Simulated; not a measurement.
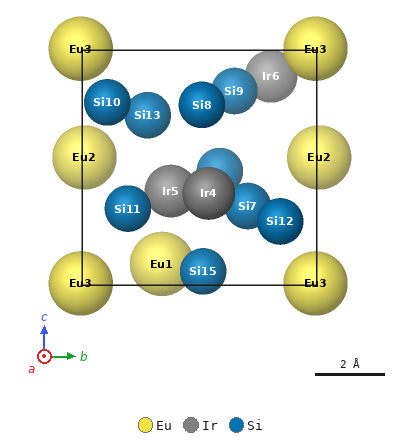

**Figure 1.** The structure as given in the input (spheres-only view of the cell of the calculation, along the a axis; atoms are numbered from 1 in the order of the input). An atom can appear more than once, as a periodic image.

**Run report: EuIrSi3, molecular dynamics (part 1 of 6)**

- system: EuIrSi3 (disordered cell, 15 atoms in the cell)
- method: DFT PBE, scalar-relativistic, plane waves, PAW, spin-polarised

The structure derives from a Materials Project entry. It belongs to a series of runs on one base structure; here: quench, thermostat set-point from 2760 to 300 K. Figures and captions count atoms from 1; the log counts them from 0 in places.

## Input file
```yaml
crystal:
  lattice:
    - [6.8786594899, 0.0, 0.0]
    - [0.0, 6.8786594899, 0.0]
    - [0.0, 0.0, 6.8786594899]
  atoms:
    - { symbol: Eu, position: [0.1356809264, 0.340225421, 0.0901144439], spin: 7.25 }
    - { symbol: Eu, position: [0.1382375132, 0.0101064026, 0.5436773411], spin: 7.25 }
    - { symbol: Eu, position: [0.4568491534, 0.994410312, 0.007062557], spin: 7.25 }
    - { symbol: Ir, position: [0.914706981, 0.5396840647, 0.3905967666] }
    - { symbol: Ir, position: [0.4792074859, 0.3784021456, 0.400448465] }
    - { symbol: Ir, position: [0.0378361959, 0.8053961098, 0.8894740897] }
    - { symbol: Si, position: [0.5741787969, 0.7055218719, 0.3368154858] }
    - { symbol: Si, position: [0.8672011565, 0.510459592, 0.7676993057] }
    - { symbol: Si, position: [0.3223152527, 0.6489686449, 0.8268939982] }
    - { symbol: Si, position: [0.7841671176, 0.1074509563, 0.7783220653] }
    - { symbol: Si, position: [0.7450994153, 0.1951332069, 0.3259819483] }
    - { symbol: Si, position: [0.8815695749, 0.8439654709, 0.2710445552] }
    - { symbol: Si, position: [0.4980758802, 0.2794417816, 0.7237054386] }
    - { symbol: Si, position: [0.2279561888, 0.5868258848, 0.4856942626] }
    - { symbol: Si, position: [0.6226935064, 0.5157859396, 0.0583267341] }
basis:
  ecutwfc: 420
kpoints:
  mp_grid: { grid: [1, 1, 1] }
hamiltonian:
  xc: pbe
scf:
  occupations: { method: gaussian, width: 0.1 }
  lower_state_search: "off"
  convergence: { dr2_threshold: 1.0e-06 }
output:
  forces: true
  stress: true
  eigenvalues: true
  populations: true
magnetization:
  spin_polarized: true
md:
  timestep: 3.0
  n_steps: 240
  ensemble: nvt_langevin
  friction: 0.04
  temperature: 2760
  initial_velocities: maxwell_boltzmann
  seed: 87717
  temperature_schedule: [{ n_steps: 240, end_temperature: 300 }]
```

Run on 8 threads of Arm Neoverse V2, 24 GiB of memory available, shared host.

Command:
```bash
dft run input.yaml --threads 8 --pin off --max-ram 14336MiB --backend cpu --events-out ev --progress --plain --runs-dir out
```

## Output
```
Warning: md: disabling space-group detection — thermal motion breaks the input geometry's symmetry, so no spatial operation reduces the k-mesh or symmetrises the density; time reversal is kept, so that k and −k are solved as one point where they differ and the mesh holds both, and exact exchange and, on two spinor components, a DFT+U term hold to it where the run has them: on two components no moment then forms, and a state that bears one, which a typed moment (crystal.atoms[].spin; refused beside efield: under a hybrid functional) reaches, can lie lower, under hf by electronvolts; crystal.symmetry.detect: false (a key that needs symmetry detection or time reversal refuses this as the deck is read) with time_reversal: false beside it drops time reversal too
Warning: scf.convergence.dr2_threshold = 1e-6 eV is looser than this run's default, which is 1e-7 eV or tighter. The error in the forces grows as the threshold's square root, so leave the key out unless less accurate forces are enough
Warning: output.stress: scf.convergence.dr2_threshold = 1e-6 eV is looser than the 1.5e-9 eV advised for a printed stress (1e-10 eV for each atom of the cell: 15). What an SCF threshold leaves in a stress goes as its square root, and in the free energy as the threshold itself, and one threshold admits the most on a small cell: of the crystals measured, under no hybrid functional and no lock of the moments, on runs that ended without the residual-converged pass, on stresses that held no estimate of that error, the worst erred by over 100 MPa in a component at 1e-7 eV an atom and by under 5 at 1e-10. Set scf.convergence.dr2_threshold to 1.5e-9 eV or tighter. The threshold is an SCF's pass mark: one that does not reach it within its budget of iterations ends unconverged, or closes short of it on a stop that the run arms, and scf.convergence.dr2_threshold's page says what that costs each kind of run
Eu: projections on atomic orbitals take those of the free atom [Kr 4d10] 4f7 5s2 5p6 5d0 6s2, of charge +0.00 (hamiltonian.pseudopotentials.projection_atoms); the dataset's partial waves leave at most 1.0e-3 of an orbital's norm unspanned inside its sphere
Engine: dft, aarch64-unknown-linux-gnu
Pseudopotentials: kind: paw
Pseudopotential: Eu, paw, valence charge 17, recommended cutoff 420 eV (normal), Eu.paw
Pseudopotential: Ir, paw, valence charge 17, recommended cutoff 420 eV (normal), Ir.paw
Pseudopotential: Si, paw, valence charge 4, recommended cutoff 420 eV (normal), Si.paw
Functional definition: PBE
  parameter kappa = 0.804
  parameter beta = 0.06672455060314922
  exchange = pbe_x(kappa = kappa, mu = beta*pi^2/3)
  correlation = pbe_c(beta = beta)
Crystal: 15 atoms, lattice volume = 325.470 Å³
Basis set: ecut = 420 eV, 6403 PW (Γ), exchange–correlation on 96×96×96 points (8 copies of the dense FFT grid, shifted against one another)
Bands: 96, of which v1, the nominal top of the filled ones, is band 69 counted from 1 (68 counted from 0)
Symmetry: 1 space group operations
k-points: 1
Non-local potential: Eu, projectors of the file, l = 0: 3, l = 1: 2, l = 2: 2, l = 3: 3
Non-local potential: Ir, projectors of the file, l = 0: 3, l = 1: 2, l = 2: 2, l = 3: 1
Non-local potential: Si, projectors of the file, l = 0: 2, l = 1: 2, l = 2: 2
PAW form: soft (Blöchl's): semilocal exchange-correlation on the pseudo side does not see the compensation charge
PAW one-centre angular grid: Eu, 590 points (default); XC on 64 Gauss nodes
PAW one-centre angular grid: Ir, 590 points (default); XC on 64 Gauss nodes
PAW one-centre angular grid: Si, 110 points (default); XC on 64 Gauss nodes
Initial density: superposition of atomic densities (chi_scale 0.1, normalization cell)
Starting moments: Σ|m| = 21.75 μB on 3 of 15 sites
Initial wavefunctions: pseudopotential atomic-orbital guess
Functional: x = pbe(κ = 0.804, μ = 0.2195149727645171), c = pbe(β = 0.06672455060314922)
SCF iter   1: F=—  HF=-67826.236290 eV  |F-HF|=—  |Δ(HF+E_count)|=         —  Δρ=1.88e-1 (↑1.88e-1 ↓1.44e-1)  dr2=1.92e1  dr2_m=8.07e1  M=21.982 μB ∫|m|=22.716 μB  β_m=1.00  ethr=3.10e-3  ⟨swp⟩=6.5  Hψ=794  notcnv=0
preconditioner: auto → Resta (q_TF=auto, 2.365 Å⁻¹)  ε∞=7.7  [insulator: Δε(μ)=0.215 eV  Ē_g=8.240 eV  σ=0.100 eV  W_gap=0.87  n_scr=80 (ndim 8)  ℏωp=21.4 eV  f_vac=0.000  D(μ)=3.89/eV (n_scr^D=18)  ε∞_Penn≈7.7]
spin=Collinear: Resta preconditioning applied to the charge; magnetization (m = ρ↑ − ρ↓) channel mixes plain (no charge-response kernel on spin).
SCF iter   2: F=—  HF=-67807.090036 eV  |F-HF|=—  |Δ(HF+E_count)|=    1.91e1  Δρ=9.07e-2 (↑9.07e-2 ↓2.10e-2)  dr2=4.24e1  dr2_m=5.34e0  M=18.368 μB ∫|m|=19.450 μB  β_m=0.30  ethr=3.10e-3  ⟨swp⟩=3.5  Hψ=450  notcnv=0  defer=24
preconditioner: auto → Kerker (q_TF=auto, 2.365 Å⁻¹)  [metal: Δε(μ)=0.013 eV  Ē_g=8.448 eV  σ=0.100 eV  W_gap=0.07  n_scr=80 (ndim 8)  ℏωp=21.4 eV  f_vac=0.000  D(μ)=34.41/eV (n_scr^D=460)]
spin=Collinear: Kerker preconditioning applied to the charge; magnetization (m = ρ↑ − ρ↓) channel mixes plain (no charge-response kernel on spin).
SCF iter   3: F=—  HF=-67820.189424 eV  |F-HF|=—  |Δ(HF+E_count)|=    1.31e1  Δρ=5.50e-2 (↑5.50e-2 ↓1.39e-2)  dr2=1.25e1  dr2_m=2.31e0  M=21.380 μB ∫|m|=21.763 μB  β_m=1.00  ethr=3.10e-3  ⟨swp⟩=4.0  Hψ=553  notcnv=0  defer=21
SCF iter   4: F=—  HF=-67824.938805 eV  |F-HF|=—  |Δ(HF+E_count)|=    4.75e0  Δρ=4.20e-2 (↑4.20e-2 ↓9.85e-3)  dr2=6.13e0  dr2_m=1.48e0  M=21.464 μB ∫|m|=21.807 μB  β_m=0.30  ethr=3.10e-3  ⟨swp⟩=3.5  Hψ=451  notcnv=0  defer=18
SCF iter   5: F=—  HF=-67828.028946 eV  |F-HF|=—  |Δ(HF+E_count)|=    3.09e0  Δρ=1.22e-1 (↑1.22e-1 ↓8.69e-3)  dr2=5.93e1  dr2_m=1.14e1  M=18.658 μB ∫|m|=19.352 μB  β_m=0.30  ethr=3.10e-3  ⟨swp⟩=5.0  Hψ=504  notcnv=0  defer=18
SCF iter   6: F=—  HF=-67829.486204 eV  |F-HF|=—  |Δ(HF+E_count)|=    1.46e0  Δρ=9.39e-2 (↑9.39e-2 ↓1.42e-2)  dr2=3.38e1  dr2_m=6.97e0  M=19.047 μB ∫|m|=19.789 μB  β_m=0.30  ethr=3.10e-3  ⟨swp⟩=5.0  Hψ=513  notcnv=0  defer=19
SCF iter   7: F=—  HF=-67829.678048 eV  |F-HF|=—  |Δ(HF+E_count)|=   1.92e-1  Δρ=3.95e-2 (↑3.95e-2 ↓1.51e-2)  dr2=2.57e0  dr2_m=2.14e0  M=21.352 μB ∫|m|=21.714 μB  β_m=1.00  ethr=3.10e-3  ⟨swp⟩=3.5  Hψ=431  notcnv=0  defer=17
SCF iter   8: F=—  HF=-67829.433052 eV  |F-HF|=—  |Δ(HF+E_count)|=   2.45e-1  Δρ=3.57e-2 (↑3.57e-2 ↓4.10e-3)  dr2=5.12e0  dr2_m=9.78e-1  M=20.147 μB ∫|m|=20.623 μB  β_m=0.30  ethr=1.86e-3  ⟨swp⟩=3.5  Hψ=421  notcnv=0  defer=21
SCF iter   9: F=—  HF=-67829.866084 eV  |F-HF|=—  |Δ(HF+E_count)|=   4.33e-1  Δρ=1.90e-2 (↑1.90e-2 ↓4.65e-3)  dr2=1.39e0  dr2_m=2.93e-1  M=21.300 μB ∫|m|=21.674 μB  β_m=1.00  ethr=1.86e-3  ⟨swp⟩=2.5  Hψ=347  notcnv=0  defer=21
SCF iter  10: F=—  HF=-67829.927963 eV  |F-HF|=—  |Δ(HF+E_count)|=   6.19e-2  Δρ=1.02e-2 (↑1.02e-2 ↓2.15e-3)  dr2=4.99e-1  dr2_m=6.99e-2  M=21.265 μB ∫|m|=21.638 μB  β_m=1.00  ethr=1.01e-3  ⟨swp⟩=3.5  Hψ=350  notcnv=0  defer=21
SCF iter  11: F=—  HF=-67830.010635 eV  |F-HF|=—  |Δ(HF+E_count)|=   8.27e-2  Δρ=1.56e-2 (↑1.56e-2 ↓1.50e-3)  dr2=9.27e-1  dr2_m=1.84e-1  M=20.877 μB ∫|m|=21.288 μB  β_m=0.30  ethr=3.61e-4  ⟨swp⟩=2.0  Hψ=311  notcnv=0  defer=22
SCF iter  12: F=—  HF=-67830.023828 eV  |F-HF|=—  |Δ(HF+E_count)|=   1.32e-2  Δρ=7.15e-3 (↑7.15e-3 ↓2.17e-3)  dr2=1.91e-1  dr2_m=4.08e-2  M=20.659 μB ∫|m|=21.098 μB  β_m=0.30  ethr=3.61e-4  ⟨swp⟩=3.0  Hψ=317  notcnv=0  defer=20
SCF iter  13: F=—  HF=-67830.026968 eV  |F-HF|=—  |Δ(HF+E_count)|=   3.14e-3  Δρ=2.13e-3 (↑2.13e-3 ↓1.67e-3)  dr2=3.74e-2  dr2_m=2.93e-3  M=20.769 μB ∫|m|=21.213 μB  β_m=1.00  ethr=1.39e-4  ⟨swp⟩=3.0  Hψ=218  notcnv=0  defer=20
SCF iter  14: F=—  HF=-67830.035114 eV  |F-HF|=—  |Δ(HF+E_count)|=   8.15e-3  Δρ=2.08e-3 (↑2.08e-3 ↓1.51e-3)  dr2=3.47e-2  dr2_m=3.32e-3  M=20.679 μB ∫|m|=21.209 μB  β_m=0.30  ethr=2.71e-5  ⟨swp⟩=1.5  Hψ=207  notcnv=0  defer=20
SCF iter  15: F=—  HF=-67830.038279 eV  |F-HF|=—  |Δ(HF+E_count)|=   3.17e-3  Δρ=3.16e-3 (↑3.16e-3 ↓1.19e-3)  dr2=1.93e-2  dr2_m=1.30e-2  M=20.723 μB ∫|m|=21.267 μB  β_m=0.30  ethr=2.52e-5  ⟨swp⟩=2.5  Hψ=188  notcnv=0  defer=20
SCF iter  16: F=—  HF=-67830.040742 eV  |F-HF|=—  |Δ(HF+E_count)|=   2.46e-3  Δρ=1.08e-3 (↑1.01e-3 ↓1.08e-3)  dr2=8.65e-3  dr2_m=1.55e-3  M=20.620 μB ∫|m|=21.213 μB  β_m=0.30  ethr=1.40e-5  ⟨swp⟩=2.0  Hψ=188  notcnv=0  defer=20
Mixer restart at iter 16: flushing history
spin-set hold released at iteration 16 (site moments' squared step at or under half its running peak, from the soft ceiling on): the magnetisation degrees of freedom join the quasi-Newton model from the next iteration; the mixer history was flushed
SCF iter  17: F=—  HF=-67830.044238 eV  |F-HF|=—  |Δ(HF+E_count)|=   3.50e-3  Δρ=4.42e-3 (↑4.42e-3 ↓5.91e-4)  dr2=5.66e-2  dr2_m=1.82e-2  M=20.728 μB ∫|m|=21.323 μB  β_m=0.12  ethr=6.27e-6  ⟨swp⟩=2.5  Hψ=217  notcnv=0  defer=20  recentre
SCF iter  18: F=—  HF=-67830.041288 eV  |F-HF|=—  |Δ(HF+E_count)|=   2.95e-3  Δρ=9.36e-4 (↑8.84e-4 ↓9.36e-4)  dr2=5.47e-3  dr2_m=1.45e-3  M=20.620 μB ∫|m|=21.229 μB  β_m=0.15  ethr=6.27e-6  ⟨swp⟩=2.0  Hψ=232  notcnv=0  defer=20
SCF iter  19: F=—  HF=-67830.042330 eV  |F-HF|=—  |Δ(HF+E_count)|=   1.04e-3  Δρ=1.93e-3 (↑1.93e-3 ↓7.80e-4)  dr2=1.01e-2  dr2_m=4.40e-3  M=20.608 μB ∫|m|=21.245 μB  β_m=0.04  ethr=3.96e-6  ⟨swp⟩=2.0  Hψ=180  notcnv=0  defer=20  recentre
SCF iter  20: F=—  HF=-67830.041919 eV  |F-HF|=—  |Δ(HF+E_count)|=   4.11e-4  Δρ=8.43e-4 (↑6.91e-4 ↓8.43e-4)  dr2=1.79e-3  dr2_m=1.43e-3  M=20.603 μB ∫|m|=21.238 μB  β_m=0.03  ethr=3.96e-6  ⟨swp⟩=1.5  Hψ=173  notcnv=0  defer=20
SCF iter  21: F=—  HF=-67830.042801 eV  |F-HF|=—  |Δ(HF+E_count)|=   8.82e-4  Δρ=7.79e-4 (↑6.30e-4 ↓7.79e-4)  dr2=1.05e-3  dr2_m=1.30e-3  M=20.569 μB ∫|m|=21.245 μB  β_m=0.07  ethr=1.29e-6  ⟨swp⟩=1.0  Hψ=193  notcnv=0  defer=20
SCF iter  22: F=—  HF=-67830.047366 eV  |F-HF|=—  |Δ(HF+E_count)|=   4.57e-3  Δρ=6.64e-4 (↑6.53e-4 ↓6.64e-4)  dr2=3.84e-4  dr2_m=1.23e-3  M=20.381 μB ∫|m|=21.306 μB  β_m=0.35  ethr=7.59e-7  ⟨swp⟩=2.5  Hψ=332  notcnv=0  defer=20
SCF iter  23: F=—  HF=-67830.050000 eV  |F-HF|=—  |Δ(HF+E_count)|=   2.63e-3  Δρ=8.10e-4 (↑8.10e-4 ↓6.48e-4)  dr2=1.30e-3  dr2_m=1.37e-3  M=20.266 μB ∫|m|=21.349 μB  β_m=0.12  ethr=2.78e-7  ⟨swp⟩=2.0  Hψ=323  notcnv=0  defer=20
SCF iter  24: F=—  HF=-67830.052778 eV  |F-HF|=—  |Δ(HF+E_count)|=   2.78e-3  Δρ=8.05e-4 (↑8.05e-4 ↓5.58e-4)  dr2=1.84e-3  dr2_m=1.06e-3  M=20.157 μB ∫|m|=21.399 μB  β_m=0.28  ethr=2.78e-7  ⟨swp⟩=2.5  Hψ=310  notcnv=0  defer=20
SCF iter  25: F=—  HF=-67830.056301 eV  |F-HF|=—  |Δ(HF+E_count)|=   3.52e-3  Δρ=1.47e-3 (↑1.47e-3 ↓3.81e-4)  dr2=8.55e-3  dr2_m=1.80e-3  M=20.007 μB ∫|m|=21.605 μB  β_m=0.45  ethr=2.78e-7  ⟨swp⟩=3.0  Hψ=400  notcnv=0  defer=20  recentre
SCF iter  26: F=—  HF=-67830.056144 eV  |F-HF|=—  |Δ(HF+E_count)|=   1.57e-4  Δρ=8.62e-4 (↑8.62e-4 ↓2.65e-4)  dr2=2.99e-3  dr2_m=6.50e-4  M=20.007 μB ∫|m|=21.582 μB  β_m=0.67  ethr=2.78e-7  ⟨swp⟩=1.5  Hψ=207  notcnv=0  defer=20
SCF iter  27: F=—  HF=-67830.056213 eV  |F-HF|=—  |Δ(HF+E_count)|=   6.86e-5  Δρ=6.69e-4 (↑6.69e-4 ↓1.12e-4)  dr2=1.83e-3  dr2_m=3.42e-4  M=20.017 μB ∫|m|=21.565 μB  β_m=0.46  ethr=2.78e-7  ⟨swp⟩=2.0  Hψ=261  notcnv=0  defer=20
SCF iter  28: F=—  HF=-67830.056132 eV  |F-HF|=—  |Δ(HF+E_count)|=   8.15e-5  Δρ=6.47e-5 (↑6.47e-5 ↓2.99e-5)  dr2=2.18e-5  dr2_m=4.96e-6  M=20.018 μB ∫|m|=21.539 μB  β_m=0.45  ethr=2.78e-7  ⟨swp⟩=1.5  Hψ=211  notcnv=0  defer=20
SCF iter  29: F=—  HF=-67830.056118 eV  |F-HF|=—  |Δ(HF+E_count)|=   1.33e-5  Δρ=5.50e-5 (↑5.50e-5 ↓2.14e-5)  dr2=1.08e-5  dr2_m=2.81e-6  M=20.015 μB ∫|m|=21.541 μB  β_m=0.67  ethr=1.58e-8  ⟨swp⟩=2.0  Hψ=260  notcnv=0  defer=20
SCF iter  30: F=—  HF=-67830.056123 eV  |F-HF|=—  |Δ(HF+E_count)|=   4.65e-6  Δρ=1.29e-4 (↑1.29e-4 ↓1.06e-5)  dr2=6.53e-5  dr2_m=1.26e-5  M=20.015 μB ∫|m|=21.542 μB  β_m=0.48  ethr=7.83e-9  ⟨swp⟩=2.5  Hψ=259  notcnv=0  defer=20  recentre
SCF iter  31: F=—  HF=-67830.056121 eV  |F-HF|=—  |Δ(HF+E_count)|=   1.54e-6  Δρ=9.88e-5 (↑9.88e-5 ↓1.39e-5)  dr2=3.68e-5  dr2_m=7.40e-6  M=20.015 μB ∫|m|=21.541 μB  β_m=0.32  ethr=7.83e-9  ⟨swp⟩=1.5  Hψ=195  notcnv=0  defer=20
SCF iter  32: F=—  HF=-67830.056122 eV  |F-HF|=—  |Δ(HF+E_count)|=   7.38e-7  Δρ=2.44e-5 (↑2.44e-5 ↓4.87e-6)  dr2=2.45e-6  dr2_m=4.91e-7  M=20.014 μB ∫|m|=21.544 μB  β_m=0.26  ethr=7.83e-9  ⟨swp⟩=2.0  Hψ=239  notcnv=0  defer=20
SCF iter  33: F=-67830.056122 eV  HF=-67830.056122 eV  |F-HF|=1.12e-7  |Δ(HF+E_count)|=   1.23e-7  Δρ=6.79e-6 (↑6.79e-6 ↓3.15e-6)  dr2=2.64e-7  dr2_m=4.94e-8  M=20.014 μB ∫|m|=21.545 μB  ethr=7.25e-10  ⟨swp⟩=15.0  Hψ=918  notcnv=0
SCF 1 converged in 33 iterations: F = -67830.056122 eV  dr2 = 2.64e-7
  greatest PAW one-centre occupation: 1.000 electrons in one spin orbital (limit 2), on the Eu atom at site 1 (counted from 0), in its partial waves of l = 0
md step     0: t =     0.00 fs  T =  2576.0 K (target 2760.0 K)  F+E_penalty+E_count = -67830.05612209 eV  E_kin = 4.994606 eV  P_inst = -0.7001 GPa  (33 SCF iters)
Initial density: handed on by an earlier stage of this run
Starting moments: Σ|m| = 21.75 μB on 3 of 15 sites; this step starts from the density that it was given
Initial wavefunctions: those handed on with the density
iter 1 solved again at ethr=4.40e-5 eV; its pass at ethr=3.10e-3 eV (dr2=6.07e-2 eV) is discarded
```

Timing: the PBE dynamics run behind this (15 atoms in its input) took 5.8 min of wall time on 8 threads of Arm Neoverse V2. The machine was shared, so the time is rough. The program was a development build.
